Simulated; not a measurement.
## Phonon calculation of CdTe

The run: phonon calculation of CdTe (4 atoms in the cell). Method and program: DFT, PBEsol, PAW with the program's default frozen-core files, scalar-relativistic; harmonic phonons by finite displacements, no spin polarisation.

The structure derives from a Materials Project entry. It belongs to a series of runs on one base structure; here: zone-centre phonons by PAW under 4 GPa.

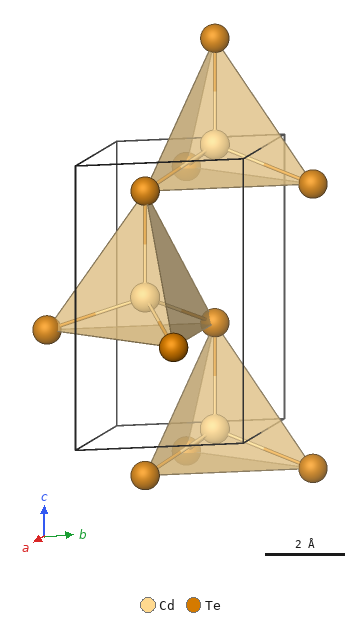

Fig. 1: The input geometry (polyhedral view of the cell of the calculation, seen slightly off an axis; polyhedra are completed across the faces of the cell).

Summary

```csv
quantity,value
outcome,converged
space group (tolerance 0.01 Å),P6₃mc (186)
electrons treated,72
free energy,−30172.5482 eV
Fermi energy,8.458 eV
gap on the k-point mesh,0.93 eV
largest force (length of the vector),under 0.001 eV/Å
hardware,"1 thread of Intel Xeon (Granite Rapids), 64 GiB of memory available, shared host"
wall time,33 s
peak memory,0.53 GiB
```

The input
```yaml
crystal:
  lattice:
    - [4.45968509272, 0.0, 0.0]
    - [-2.22984254636, 3.86220058317, 0.0]
    - [0.0, 0.0, 7.33092603281]
  atoms:
    - { symbol: Cd, position: [0.333333333333, 0.666666666667, 0.000742252414] }
    - { symbol: Cd, position: [0.666666666667, 0.333333333333, 0.500742252414] }
    - { symbol: Te, position: [0.333333333333, 0.666666666667, 0.374257747586] }
    - { symbol: Te, position: [0.666666666667, 0.333333333333, 0.874257747586] }
kpoints:
  mp_grid: { grid: [6, 6, 4] }
scf:
  occupations: { method: fixed }
hamiltonian:
  xc: pbesol
  pseudopotentials: { kind: paw }
phonons:
  supercell: [1, 1, 1]
```

Launched with:
```bash
dft run input.yaml --threads 1 --pin off --max-ram 3072MiB --backend cpu --events-out ev --progress --plain --runs-dir out
```

Output
```
Engine: dft, x86_64-unknown-linux-gnu
Pseudopotentials: kind: paw
Pseudopotential: Cd, paw, valence charge 20, recommended cutoff 420 eV (normal), Cd.paw
Pseudopotential: Te, paw, valence charge 16, recommended cutoff 420 eV (normal), Te.paw
Functional definition: PBEsol
  exchange = pbesol_x
  correlation = pbesol_c
Crystal: 4 atoms, lattice volume = 126.269 Å³
Basis set: ecut = 420 eV, 2539 PW (Γ), exchange–correlation on 60×60×100 points (8 copies of the dense FFT grid, shifted against one another)
Bands: 44, of which v1, the nominal top of the filled ones, is band 36 counted from 1 (35 counted from 0)
Symmetry: 12 space group operations
k-points: 21 of 144 (time reversal used)
Non-local potential: Cd, projectors of the file, l = 0: 3, l = 1: 2, l = 2: 2, l = 3: 1
Non-local potential: Te, projectors of the file, l = 0: 2, l = 1: 2, l = 2: 2, l = 3: 2
PAW form: soft (Blöchl's): semilocal exchange-correlation on the pseudo side does not see the compensation charge
PAW frozen core: Cd, regenerated for the run's functional, and the local potential with it (the file was generated under x = pbe(κ = 0.804, μ = 0.2195149727645171), c = pbe(β = 0.06672455060314922))
PAW frozen core: Te, regenerated for the run's functional, and the local potential with it (the file was generated under x = pbe(κ = 0.804, μ = 0.2195149727645171), c = pbe(β = 0.06672455060314922))
PAW one-centre angular grid: Cd, 590 points (default); XC on 64 Gauss nodes
PAW one-centre angular grid: Te, 590 points (default); XC on 64 Gauss nodes
Initial density: superposition of atomic densities (neutral atoms: chi_scale 0, normalization atom), corrected by the library's trained network
Initial wavefunctions: pseudopotential atomic-orbital guess
Functional: x = pbesol(κ = 0.804, μ = 0.12345679012345678), c = pbesol(β = 0.046)
SCF iter   1: F=—  HF=-30172.555032 eV  |F-HF|=—  |Δ(HF+E_count)|=         —  Δρ=3.72e-3  dr2=2.12e-2  ethr=1.77e-3  ⟨swp⟩=5.0  Hψ=2928  notcnv=0  defer=122
preconditioner: auto → Resta (q_TF=auto, 2.484 Å⁻¹)  ε∞=3.9  [insulator: Δε(μ)=0.905 eV  Ē_g=11.620 eV  n_scr=34 (ndim 8)  ℏωp=19.8 eV  f_vac=0.167  ε∞_Penn≈3.9]
SCF iter   2: F=—  HF=-30172.548850 eV  |F-HF|=—  |Δ(HF+E_count)|=   6.18e-3  Δρ=1.56e-3  dr2=5.03e-3  ethr=2.94e-5  ⟨swp⟩=2.0  Hψ=1512  notcnv=0  defer=124
SCF iter   3: F=—  HF=-30172.548060 eV  |F-HF|=—  |Δ(HF+E_count)|=   7.90e-4  Δρ=3.78e-4  dr2=3.15e-4  ethr=6.98e-6  ⟨swp⟩=2.4  Hψ=1316  notcnv=0  defer=124
SCF iter   4: F=—  HF=-30172.548177 eV  |F-HF|=—  |Δ(HF+E_count)|=   1.17e-4  Δρ=1.63e-4  dr2=6.06e-5  ethr=4.38e-7  ⟨swp⟩=2.0  Hψ=1463  notcnv=0  defer=124
SCF iter   5: F=—  HF=-30172.548218 eV  |F-HF|=—  |Δ(HF+E_count)|=   4.05e-5  Δρ=6.11e-5  dr2=8.10e-6  ethr=8.42e-8  ⟨swp⟩=2.0  Hψ=1250  notcnv=0  defer=109
SCF iter   6: F=—  HF=-30172.548226 eV  |F-HF|=—  |Δ(HF+E_count)|=   8.40e-6  Δρ=2.63e-5  dr2=8.16e-7  ethr=1.12e-8  ⟨swp⟩=2.0  Hψ=1250  notcnv=0  defer=88
SCF iter   7: F=—  HF=-30172.548247 eV  |F-HF|=—  |Δ(HF+E_count)|=   2.04e-5  Δρ=6.41e-6  dr2=4.89e-8  ethr=1.13e-9  ⟨swp⟩=2.0  Hψ=1585  notcnv=0  defer=77
SCF iter   8: F=—  HF=-30172.548247 eV  |F-HF|=—  |Δ(HF+E_count)|=   7.98e-8  Δρ=1.69e-6  dr2=3.51e-9  ethr=6.79e-11  ⟨swp⟩=2.0  Hψ=1244  notcnv=0  defer=78
SCF iter   9: F=—  HF=-30172.548247 eV  |F-HF|=—  |Δ(HF+E_count)|=   2.05e-9  Δρ=4.12e-7  dr2=1.83e-10  ethr=4.88e-12  ⟨swp⟩=2.0  Hψ=1460  notcnv=0  defer=78
SCF iter  10: F=-30172.548247 eV  HF=-30172.548247 eV  |F-HF|=7.28e-12  |Δ(HF+E_count)|=  3.27e-11  Δρ=1.22e-7  dr2=1.48e-11  ethr=1.00e-12  ⟨swp⟩=13.1  Hψ=5078  notcnv=0
SCF 1 converged in 10 iterations: F = -30172.548247 eV  dr2 = 1.48e-11
  greatest PAW one-centre occupation: 1.000 electrons in one spin orbital (limit 2), on the Cd atom at site 1 (counted from 0), in its partial waves of l = 0
Symmetry: 2 space group operations
k-points: 47 of 144 (time reversal used)
Initial density: handed on by an earlier stage of this run
Initial wavefunctions: those handed on with the density
iter 1 solved again at ethr=1.43e-7 eV; its pass at ethr=3.10e-3 eV (dr2=1.03e-4 eV) is discarded
SCF iter   1: F=—  HF=-30172.548225 eV  |F-HF|=—  |Δ(HF+E_count)|=         —  Δρ=6.82e-5  dr2=3.70e-6  ethr=1.43e-7  ⟨swp⟩=2.8  Hψ=7784  notcnv=0  defer=206
preconditioner: auto → Resta (q_TF=auto, 2.484 Å⁻¹)  ε∞=3.9  [insulator: Δε(μ)=0.926 eV  Ē_g=11.649 eV  n_scr=34 (ndim 8)  ℏωp=19.8 eV  f_vac=0.157  ε∞_Penn≈3.9]
SCF iter   2: F=—  HF=-30172.548229 eV  |F-HF|=—  |Δ(HF+E_count)|=   3.74e-6  Δρ=3.16e-5  dr2=6.80e-7  ethr=5.13e-9  ⟨swp⟩=2.0  Hψ=2771  notcnv=0  defer=121
SCF iter   3: F=—  HF=-30172.548229 eV  |F-HF|=—  |Δ(HF+E_count)|=   7.87e-8  Δρ=7.80e-6  dr2=8.23e-8  ethr=9.44e-10  ⟨swp⟩=2.2  Hψ=3080  notcnv=0  defer=121
SCF iter   4: F=—  HF=-30172.548229 eV  |F-HF|=—  |Δ(HF+E_count)|=   3.30e-9  Δρ=2.19e-6  dr2=7.23e-9  ethr=1.14e-10  ⟨swp⟩=2.0  Hψ=2396  notcnv=0  defer=121
SCF iter   5: F=—  HF=-30172.548229 eV  |F-HF|=—  |Δ(HF+E_count)|=  1.09e-10  Δρ=8.96e-7  dr2=9.51e-10  ethr=1.00e-11  ⟨swp⟩=2.0  Hψ=3407  notcnv=0  defer=121
SCF iter   6: F=—  HF=-30172.548229 eV  |F-HF|=—  |Δ(HF+E_count)|=  4.69e-10  Δρ=2.34e-7  dr2=9.21e-11  ethr=1.32e-12  ⟨swp⟩=2.0  Hψ=3404  notcnv=0  defer=121
SCF iter   7: F=—  HF=-30172.548229 eV  |F-HF|=—  |Δ(HF+E_count)|=  5.46e-11  Δρ=7.69e-8  dr2=1.01e-11  ethr=1.00e-12  ⟨swp⟩=1.2  Hψ=1960  notcnv=0  defer=121
SCF iter   8: F=-30172.548229 eV  HF=-30172.548229 eV  |F-HF|=0.00e0  |Δ(HF+E_count)|=  1.46e-11  Δρ=2.53e-8  dr2=7.18e-13  ethr=1.00e-12  ⟨swp⟩=6.0  Hψ=8467  notcnv=0
SCF 2 converged in 8 iterations: F = -30172.548229 eV  dr2 = 7.18e-13
  greatest PAW one-centre occupation: 1.000 electrons in one spin orbital (limit 2), on the Cd atom at site 0 (counted from 0), in its partial waves of l = 0
iter 1 solved again at ethr=1.31e-12 eV; its pass at ethr=3.10e-3 eV (dr2=9.45e-10 eV) is discarded
SCF iter   1: F=—  HF=-30172.548223 eV  |F-HF|=—  |Δ(HF+E_count)|=         —  Δρ=9.42e-7  dr2=4.34e-10  ethr=1.31e-12  ⟨swp⟩=3.0  Hψ=8468  notcnv=0  defer=121
preconditioner: auto → Resta (q_TF=auto, 2.484 Å⁻¹)  ε∞=3.9  [insulator: Δε(μ)=0.927 eV  Ē_g=11.648 eV  n_scr=34 (ndim 8)  ℏωp=19.8 eV  f_vac=0.157  ε∞_Penn≈3.9]
SCF iter   2: F=—  HF=-30172.548227 eV  |F-HF|=—  |Δ(HF+E_count)|=   4.13e-6  Δρ=4.65e-7  dr2=6.00e-11  ethr=1.00e-12  ⟨swp⟩=2.5  Hψ=3665  notcnv=0  defer=121
SCF iter   3: F=—  HF=-30172.548227 eV  |F-HF|=—  |Δ(HF+E_count)|=  3.64e-12  Δρ=1.71e-7  dr2=1.01e-11  ethr=1.00e-12  ⟨swp⟩=1.0  Hψ=1947  notcnv=0  defer=121
SCF iter   4: F=-30172.548227 eV  HF=-30172.548227 eV  |F-HF|=7.28e-12  |Δ(HF+E_count)|=  1.09e-11  Δρ=2.01e-8  dr2=7.02e-13  ethr=1.00e-12  ⟨swp⟩=6.0  Hψ=8035  notcnv=0
SCF 3 converged in 4 iterations: F = -30172.548227 eV  dr2 = 7.02e-13
iter 1 solved again at ethr=1.64e-8 eV; its pass at ethr=3.10e-3 eV (dr2=1.18e-5 eV) is discarded
SCF iter   1: F=—  HF=-30172.548203 eV  |F-HF|=—  |Δ(HF+E_count)|=         —  Δρ=7.03e-5  dr2=5.03e-6  ethr=1.64e-8  ⟨swp⟩=3.0  Hψ=8674  notcnv=0  defer=203
preconditioner: auto → Resta (q_TF=auto, 2.484 Å⁻¹)  ε∞=3.9  [insulator: Δε(μ)=0.927 eV  Ē_g=11.649 eV  n_scr=34 (ndim 8)  ℏωp=19.8 eV  f_vac=0.157  ε∞_Penn≈3.9]
SCF iter   2: F=—  HF=-30172.548225 eV  |F-HF|=—  |Δ(HF+E_count)|=   2.22e-5  Δρ=3.49e-5  dr2=1.16e-6  ethr=6.99e-9  ⟨swp⟩=2.0  Hψ=2449  notcnv=0  defer=121
SCF iter   3: F=—  HF=-30172.548225 eV  |F-HF|=—  |Δ(HF+E_count)|=   2.01e-7  Δρ=7.08e-6  dr2=5.93e-8  ethr=1.61e-9  ⟨swp⟩=2.2  Hψ=3252  notcnv=0  defer=121
SCF iter   4: F=—  HF=-30172.548225 eV  |F-HF|=—  |Δ(HF+E_count)|=   1.96e-9  Δρ=1.59e-6  dr2=4.01e-9  ethr=8.23e-11  ⟨swp⟩=2.7  Hψ=3266  notcnv=0  defer=121
SCF iter   5: F=—  HF=-30172.548225 eV  |F-HF|=—  |Δ(HF+E_count)|=   1.19e-9  Δρ=7.28e-7  dr2=7.31e-10  ethr=5.57e-12  ⟨swp⟩=2.0  Hψ=3444  notcnv=0  defer=121
SCF iter   6: F=—  HF=-30172.548225 eV  |F-HF|=—  |Δ(HF+E_count)|=  2.91e-10  Δρ=2.76e-7  dr2=1.04e-10  ethr=1.01e-12  ⟨swp⟩=2.0  Hψ=3545  notcnv=0  defer=121
SCF iter   7: F=-30172.548225 eV  HF=-30172.548225 eV  |F-HF|=7.28e-12  |Δ(HF+E_count)|=  7.28e-11  Δρ=5.43e-8  dr2=5.22e-12  ethr=1.00e-12  ⟨swp⟩=5.9  Hψ=9519  notcnv=0
SCF 4 converged in 7 iterations: F = -30172.548225 eV  dr2 = 5.22e-12
iter 1 solved again at ethr=1.67e-12 eV; its pass at ethr=3.10e-3 eV (dr2=1.20e-9 eV) is discarded
SCF iter   1: F=—  HF=-30172.548222 eV  |F-HF|=—  |Δ(HF+E_count)|=         —  Δρ=7.00e-7  dr2=4.08e-10  ethr=1.67e-12  ⟨swp⟩=3.0  Hψ=8469  notcnv=0  defer=121
preconditioner: auto → Resta (q_TF=auto, 2.484 Å⁻¹)  ε∞=3.9  [insulator: Δε(μ)=0.926 eV  Ē_g=11.648 eV  n_scr=34 (ndim 8)  ℏωp=19.8 eV  f_vac=0.157  ε∞_Penn≈3.9]
SCF iter   2: F=—  HF=-30172.548226 eV  |F-HF|=—  |Δ(HF+E_count)|=   4.20e-6  Δρ=3.48e-7  dr2=7.92e-11  ethr=1.00e-12  ⟨swp⟩=2.6  Hψ=3672  notcnv=0  defer=121
SCF iter   3: F=—  HF=-30172.548226 eV  |F-HF|=—  |Δ(HF+E_count)|=  7.28e-12  Δρ=1.21e-7  dr2=1.31e-11  ethr=1.00e-12  ⟨swp⟩=1.0  Hψ=1947  notcnv=0  defer=121
SCF iter   4: F=-30172.548226 eV  HF=-30172.548226 eV  |F-HF|=0.00e0  |Δ(HF+E_count)|=  7.28e-12  Δρ=2.48e-8  dr2=1.22e-12  ethr=1.00e-12  ⟨swp⟩=6.0  Hψ=8068  notcnv=0
SCF 5 converged in 4 iterations: F = -30172.548226 eV  dr2 = 1.22e-12
SCF converged after 10 iterations
Free energy (F): -30172.548247 eV
Harris-Foulkes:  -30172.548247 eV  (|F-HF|=7.28e-12)
Internal energy: -30172.548247 eV  (E = F + TS)
E sigma→0 (E₀):  -30172.548247 eV
Fermi energy:    8.458109 eV
--- Per-component energies (eV) ---
  E_band       = -1523.474069
  E_kinetic    = 1375.042619
  E_local      = -10535.806560  (includes V_loc(G=0)·N_el)
  E_nonlocal   = -542.489962
  E_hartree    = 5336.259991
  E_xc         = -599.326122
  E_vxc        = -652.727880  (∫ρ·V_xc dr)
  E_paw        = -17197.364730  (= ΣΔE_a)
  E_vpaw       = -1840.011640  (= ΣTr[D̂ρ^β])
  E_aug_tail   = -0.000338  (compensation charges beyond the density's cutoff)
  E_ewald      = -8010.296696
  E_core_change = 1.433550  (= ΣΔE_core)
  E_smearing   = -0.000000  (= −TS)
  E_closure    = -0.000000  (closes the sum)
  Σ components = -30172.548247   (vs F -30172.548247, Δ=0.00e0)
--- Forces (eV/Å), atoms counted from 1 ---
  atom   1  Cd     0.00000000    -0.00000000     0.00049622
  atom   2  Cd     0.00000000     0.00000000     0.00049622
  atom   3  Te     0.00000000    -0.00000000    -0.00049576
  atom   4  Te     0.00000000     0.00000000    -0.00049576
  max |Σ_I F_I| component: 9.25e-7 eV/Å
--- Band table (eV; the first three rows and the last of 21) ---
  k-point 0: bands = ["-93.7676", "-93.7676", "-54.8620", "-54.8619", "-54.8615", "-54.8615", "-54.8615", "-54.8615", "-27.7299", "-27.7297", "-27.7259", "-27.7259", "-27.7258", "-27.7258", "-27.7152", "-27.7152", "-27.7147", "-27.7147", "-3.2481", "-2.7646", "-0.1094", "-0.0974", "-0.0974", "-0.0373", "-0.0373", "0.1935", "0.1935", "0.2345", "0.2345", "0.6204", "3.4973", "7.5338", "7.5338", "8.3558", "8.4581", "8.4581", "9.3852", "10.0860", "12.8903", "12.8903", "13.1010", "14.1742", "14.1742", "15.7117"]
  k-point 1: bands = ["-93.7676", "-93.7676", "-54.8620", "-54.8619", "-54.8615", "-54.8615", "-54.8615", "-54.8615", "-27.7298", "-27.7297", "-27.7259", "-27.7259", "-27.7258", "-27.7258", "-27.7151", "-27.7151", "-27.7147", "-27.7147", "-3.1762", "-2.8324", "-0.0903", "-0.0903", "-0.0673", "-0.0480", "-0.0480", "0.2010", "0.2010", "0.2301", "0.2301", "0.4008", "4.0913", "7.0691", "7.6528", "7.6528", "8.3026", "8.3026", "10.2190", "10.3645", "12.9005", "13.0141", "13.0141", "13.8834", "13.8834", "15.2998"]
  k-point 2: bands = ["-93.7676", "-93.7676", "-54.8619", "-54.8619", "-54.8615", "-54.8615", "-54.8615", "-54.8615", "-27.7298", "-27.7298", "-27.7259", "-27.7259", "-27.7259", "-27.7259", "-27.7149", "-27.7149", "-27.7149", "-27.7149", "-3.0024", "-3.0024", "-0.0710", "-0.0710", "-0.0710", "-0.0710", "0.0929", "0.0929", "0.2170", "0.2170", "0.2170", "0.2170", "5.4407", "5.4407", "7.9599", "7.9599", "7.9599", "7.9599", "10.5386", "10.5386", "13.3778", "13.3778", "13.3778", "13.3778", "13.7759", "13.7759"]
  k-point 20: bands = ["-93.7676", "-93.7676", "-54.8619", "-54.8619", "-54.8615", "-54.8615", "-54.8615", "-54.8615", "-27.7294", "-27.7294", "-27.7260", "-27.7260", "-27.7258", "-27.7258", "-27.7147", "-27.7147", "-27.7146", "-27.7146", "-2.6461", "-2.6461", "0.0204", "0.0204", "0.0271", "0.0271", "0.1890", "0.1890", "0.1957", "0.1957", "0.8148", "0.8148", "3.7363", "3.7363", "5.5840", "5.5840", "7.0837", "7.0837", "11.3283", "11.3283", "13.3111", "13.3111", "14.2011", "14.2011", "16.0485", "16.0485"]
--- Phonons: 4 displaced members + reference (amplitude 0.0025 Å, Σ member SCF iterations 23) ---
  symmetry images taken by strict's conditions (phonons.symmetry_images: auto; settled by no image being taken that strict refuses)
  ASR residual: 6.742e-5 → 0.000e0 eV/Å²; symmetrization residual: 6.079e-5 eV/Å²
  largest component of a force at the reference: 5.0e-4 eV/Å
  ASR residual per site (eV/Å²): 6.74e-5 6.74e-5 2.97e-5 2.97e-5
  Γ frequencies (cm⁻¹): 0.00 0.00 0.00 15.47 15.47 112.11 162.36 163.03 163.03 164.54 164.54 166.08
  density of states and harmonic sums: on the 16×16×9 q-mesh, interpolated from the force constants of a 1×1×1 supercell (no non-analytic term)
  largest difference from the sums on the solved wave vectors: F 4.01e-1 eV, S 6.59e-4 and C_V 2.58e-4 eV/K
  zero-point energy: 0.084402 eV/cell   skipped modes (ω ≤ 0): 3   left out of the sums: 1.09e-4 of the cell's modes: C_V's classical limit lies that fraction below 3 k_B per atom; for a crystal, a wire or a layer, F and S can be off by more, and a phonons.interpolated_qmesh denser along its periods is the remedy for the sampling
```
